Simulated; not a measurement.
# Atoms in Hf₃Rh₅

Hf₃Rh₅, orthorhombic, space group Pbam (No. 55); a = 5.545 Å, b = 10.806 Å and c = 4.230 Å. This is the relaxed structure, by PBEsol.

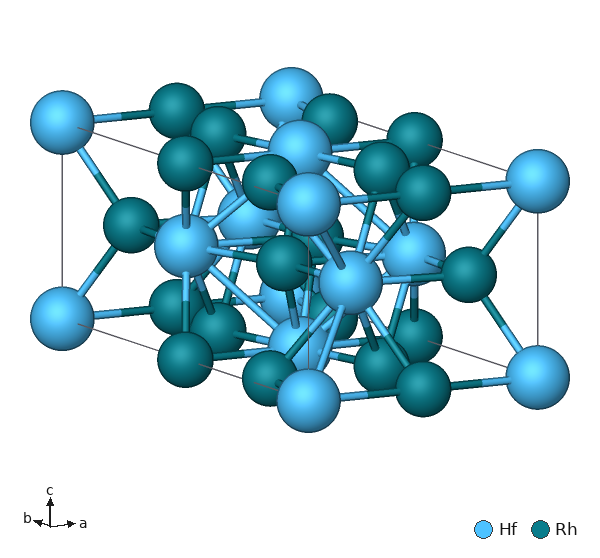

An atom on a face belongs half to this cell, one on an edge a quarter and one at a corner an eighth, since the neighbouring cells share it. That gives:

```
element        place  drawn  share of each  atoms
     Hf  at a corner      8            1/8      1
     Hf    on a face      2            1/2      1
     Hf       inside      4              1      4
     Rh   on an edge      8            1/4      2
     Rh    on a face      8            1/2      4
     Rh       inside      4              1      4
```

So the cell holds 6 Hf and 10 Rh, which is two formula units of Hf₃Rh₅.

Its volume is 253.48 Å³ and the atoms in it weigh 2099.99 u, so the density is 2099.99 × 1.6605 / 253.48 = 13.76 g/cm³.

The structure is taken as given: this run doesn't tell whether it is the form that the compound takes at room conditions.

Measured cost: 4.1 min on 4 threads of Intel Xeon 6975P-C (Granite Rapids), shared host (cell relaxation, PBEsol, Hf3Rh5, 16 atoms, k-mesh 7×4×9, cutoff 420 eV).
